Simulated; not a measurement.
## Single-point calculation, with input and output: TiOs

TiOs (Pm-3m, 2 atoms in the cell), computed with DFT r2SCAN, scalar-relativistic, plane waves, PAW, no spin polarisation.

The structure derives from an entry of the Crystallography Open Database.

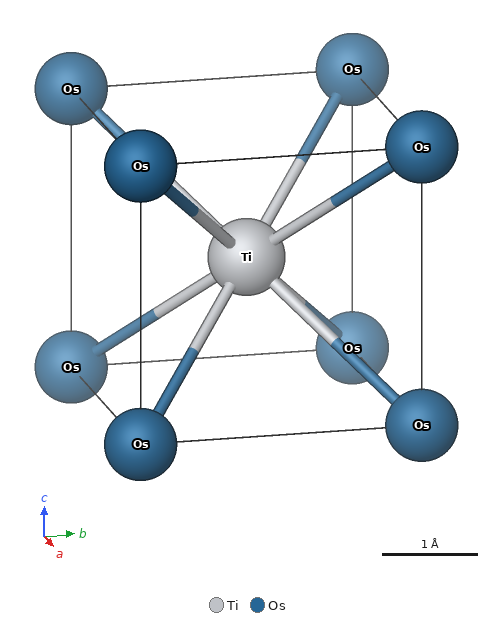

*The structure as given in the input (ball-and-stick view of the cell of the calculation, seen at an oblique angle). An atom can appear more than once, as a periodic image.*

Near neighbours in the periodic cell (some may lie outside the picture): Ti has 8 Os at 2.67 Å; Os has 8 Ti at 2.67 Å.

Results in brief

```csv
quantity,value
outcome,converged
space group (tolerance 0.01 Å),Pm-3m (221)
electrons treated,28
free energy,−13903.6354 eV
Fermi energy,20.198 eV
gap on the k-point mesh,none (metallic)
pressure,0.14 GPa
largest force (length of the vector),under 0.001 eV/Å
hardware,"4 threads of Arm Neoverse V2, 24 GiB of memory available, shared host"
wall time,2 s (CPU time 7 s)
peak memory,0.42 GiB
```

Spin–orbit coupling is left out, which matters for Os.

Input
```yaml
crystal:
  lattice:
    - [3.0799995783, 0.0, 0.0]
    - [0.0, 3.0799995783, 0.0]
    - [0.0, 0.0, 3.0799995783]
  atoms:
    - { symbol: Ti, position: [0.5, 0.5, 0.5] }
    - { symbol: Os, position: [0.0, 0.0, 0.0] }
basis:
  ecutwfc: 500
  ecutrho_ratio: 4
kpoints:
  mp_grid: { grid: [12, 12, 12] }
hamiltonian:
  xc: r2scan
scf:
  occupations: { method: gaussian, width: 0.05 }
output:
  forces: true
  stress: true
  eigenvalues: true
```

Command:
```bash
dft run input.yaml --threads 4 --pin off --max-ram 9216MiB --backend cpu --events-out ev --progress --plain --runs-dir out
```

What the program printed
```
Engine: dft, aarch64-unknown-linux-gnu
Pseudopotentials: kind: paw
Pseudopotential: Ti, paw, valence charge 12, recommended cutoff 500 eV (meta_gga), Ti.paw
Pseudopotential: Os, paw, valence charge 16, recommended cutoff 500 eV (meta_gga), Os.paw
Functional definition: r2SCAN
  parameter k0 = 0.174
  parameter k1 = 0.065
  parameter a1 = 4.9479
  exchange = r2scan_x(k0 = k0, k1 = k1, a1 = a1)
  correlation = r2scan_c
Crystal: 2 atoms, lattice volume = 29.218 Å³
Basis set: ecut = 500 eV, 739 PW (Γ), exchange–correlation on 96×96×96 points (64 copies of the dense FFT grid, shifted against one another)
Bands: 18, of which v1, the nominal top of the filled ones, is band 14 counted from 1 (13 counted from 0)
Symmetry: 48 space group operations
Space group: Pm-3m (ITA 221), of the structure as read, at distance tolerance 3.1e-5 Å
k-points: 84 of 1728
Non-local potential: Ti, projectors of the file, l = 0: 3, l = 1: 2, l = 2: 3, l = 3: 1
Non-local potential: Os, projectors of the file, l = 0: 3, l = 1: 2, l = 2: 2, l = 3: 1
PAW form: soft (Blöchl's): semilocal exchange-correlation on the pseudo side does not see the compensation charge
PAW frozen core: Ti, regenerated for the run's functional (the file was generated under x = pbe(κ = 0.804, μ = 0.2195149727645171), c = pbe(β = 0.06672455060314922))
PAW frozen core: Os, regenerated for the run's functional (the file was generated under x = pbe(κ = 0.804, μ = 0.2195149727645171), c = pbe(β = 0.06672455060314922))
PAW one-centre angular grid: Ti, 590 points (default); XC on 160 Gauss nodes
PAW one-centre angular grid: Os, 590 points (default); XC on 160 Gauss nodes
Initial density: superposition of atomic densities (neutral atoms: chi_scale 0, normalization atom), corrected by the library's trained network
Initial wavefunctions: pseudopotential atomic-orbital guess
Functional: x = r2scan, c = r2scan; τ floored in thin density (d = 2e-4 eV/Å³)
SCF iter   1: F=—  HF=-13903.657262 eV  |F-HF|=—  |Δ(HF+E_count)|=         —  Δρ=3.41e-2  dr2=5.50e-1  dr2_τ=8.36e-2  ethr=1.77e-3  ⟨swp⟩=4.1  Hψ=6070  notcnv=0
preconditioner: auto → none  [insulator: Δε(μ)=0.179 eV  Ē_g=5.477 eV  σ=0.050 eV  W_gap=0.75  n_scr=6 (ndim 8)  ℏωp=23.8 eV  f_vac=0.000  D(μ)=0.13/eV (n_scr^D=0)  ε∞_Penn≈19.9]
SCF iter   2: F=—  HF=-13904.159637 eV  |F-HF|=—  |Δ(HF+E_count)|=   5.02e-1  Δρ=9.92e-2  dr2=5.03e0  dr2_τ=4.34e-1  ethr=1.77e-3  ⟨swp⟩=2.6  Hψ=3351  notcnv=0  defer=3  recentre
SCF iter   3: F=—  HF=-13903.636688 eV  |F-HF|=—  |Δ(HF+E_count)|=   5.23e-1  Δρ=7.77e-3  dr2=1.78e-2  dr2_τ=9.69e-4  ethr=1.77e-3  ⟨swp⟩=3.0  Hψ=2949  notcnv=0  defer=3
SCF iter   4: F=—  HF=-13903.645071 eV  |F-HF|=—  |Δ(HF+E_count)|=   8.38e-3  Δρ=1.21e-2  dr2=6.88e-2  dr2_τ=2.46e-3  ethr=6.34e-5  ⟨swp⟩=2.1  Hψ=3154  notcnv=0  defer=3
SCF iter   5: F=—  HF=-13903.636280 eV  |F-HF|=—  |Δ(HF+E_count)|=   8.79e-3  Δρ=3.55e-3  dr2=6.58e-3  dr2_τ=3.21e-4  ethr=6.34e-5  ⟨swp⟩=2.4  Hψ=2528  notcnv=0  defer=3
SCF iter   6: F=—  HF=-13903.635504 eV  |F-HF|=—  |Δ(HF+E_count)|=   7.76e-4  Δρ=9.32e-4  dr2=4.25e-4  dr2_τ=1.61e-5  ethr=2.35e-5  ⟨swp⟩=1.9  Hψ=1635  notcnv=0  defer=3
SCF iter   7: F=—  HF=-13903.635445 eV  |F-HF|=—  |Δ(HF+E_count)|=   5.97e-5  Δρ=4.37e-5  dr2=9.13e-7  dr2_τ=2.82e-8  ethr=1.52e-6  ⟨swp⟩=2.0  Hψ=1688  notcnv=0  defer=3
SCF iter   8: F=—  HF=-13903.635437 eV  |F-HF|=—  |Δ(HF+E_count)|=   7.84e-6  Δρ=4.00e-6  dr2=1.48e-9  dr2_τ=8.14e-10  ethr=3.57e-10  ⟨swp⟩=5.5  Hψ=6340  notcnv=0
SCF iter   9: F=-13903.635437 eV  HF=-13903.635437 eV  |F-HF|=8.37e-11  |Δ(HF+E_count)|=  6.53e-10  Δρ=8.44e-7  dr2=1.20e-10  dr2_τ=4.52e-11  ethr=5.28e-12  ⟨swp⟩=1.0  Hψ=4443  notcnv=0
SCF 1 converged in 9 iterations: F = -13903.635437 eV  dr2 = 1.20e-10
  greatest PAW one-centre occupation: 1.000 electrons in one spin orbital (limit 2), on the Ti atom at site 0 (counted from 0), in its partial waves of l = 1
SCF converged after 9 iterations
Free energy (F): -13903.635437 eV
Harris-Foulkes:  -13903.635437 eV  (|F-HF|=8.37e-11)
Internal energy: -13903.635234 eV  (E = F + TS)
E sigma→0 (E₀):  -13903.635335 eV
Entropy (-TS):   -0.000203 eV (-0.101 meV/atom)
Fermi energy:    20.198288 eV
--- Per-component energies (eV) ---
  E_band       = -254.845112
  E_kinetic    = 837.483912
  E_local      = -1579.060862  (includes V_loc(G=0)·N_el)
  E_nonlocal   = 3.808358
  E_hartree    = 650.056633
  E_xc         = -347.359302
  E_vxc        = -449.090393  (∫ρ·V_xc dr)
  E_paw        = -10095.082883  (= ΣΔE_a)
  E_vpaw       = -395.708474  (= ΣTr[D̂ρ^β])
  E_aug_tail   = -0.000098  (compensation charges beyond the density's cutoff)
  E_vtau       = 27.609334  (kinetic-family band-sum trace: ∫τ·v_τ [+ j·A + Jᵃ·Aᵃ] dr)
  E_ewald      = -3372.842523
  E_core_change = -0.638470  (= ΣΔE_core)
  E_smearing   = -0.000203  (= −TS)
  E_closure    = -0.000000  (closes the sum)
  Σ components = -13903.635437   (vs F -13903.635437, Δ=0.00e0)
--- Forces (eV/Å), atoms counted from 1 ---
  atom   1  Ti     0.00000000    -0.00000000    -0.00000000
  atom   2  Os    -0.00000000    -0.00000000    -0.00000000
  max |Σ_I F_I| component: 3.25e-29 eV/Å
--- Stress (GPa, compression-positive) ---
        0.144467      -0.000000       0.000000
       -0.000000       0.144467       0.000000
        0.000000       0.000000       0.144467
  P = ⅓ Tr σ = 0.1445 GPa (1.445 kbar)
--- Band table (eV; the first three rows and the last of 84) ---
  k-point 0: bands = ["-67.6342", "-39.1606", "-26.3923", "-26.3923", "-26.3923", "-14.2344", "-14.2344", "-14.2344", "11.2495", "14.8083", "14.8083", "18.8278", "18.8278", "18.8278", "22.3525", "22.3525", "24.0521", "24.0521"]
  k-point 1: bands = ["-67.6338", "-39.1595", "-26.4027", "-26.3910", "-26.3910", "-14.2522", "-14.2346", "-14.2346", "11.4089", "14.8844", "14.9263", "18.7950", "18.7950", "18.8848", "22.1899", "22.4081", "23.7120", "23.7120"]
  k-point 2: bands = ["-67.6326", "-39.1564", "-26.4308", "-26.3872", "-26.3872", "-14.3007", "-14.2352", "-14.2352", "11.8679", "15.1078", "15.2573", "18.7101", "18.7101", "19.0511", "21.7358", "22.5579", "22.9686", "22.9686"]
  k-point 83: bands = ["-67.6147", "-39.0951", "-26.5232", "-26.5232", "-26.5232", "-14.4419", "-14.4419", "-14.4419", "16.2865", "16.2865", "16.2865", "18.6116", "18.6116", "18.6116", "21.8220", "21.8220", "23.5177", "23.5177"]
```

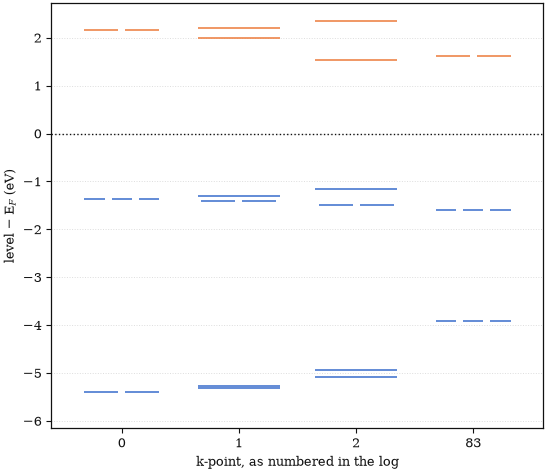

*Kohn–Sham levels near the Fermi level (dotted) at the few k-points that the log prints; levels within 0.02 eV of each other stand side by side.*

The system is metallic on the full mesh.
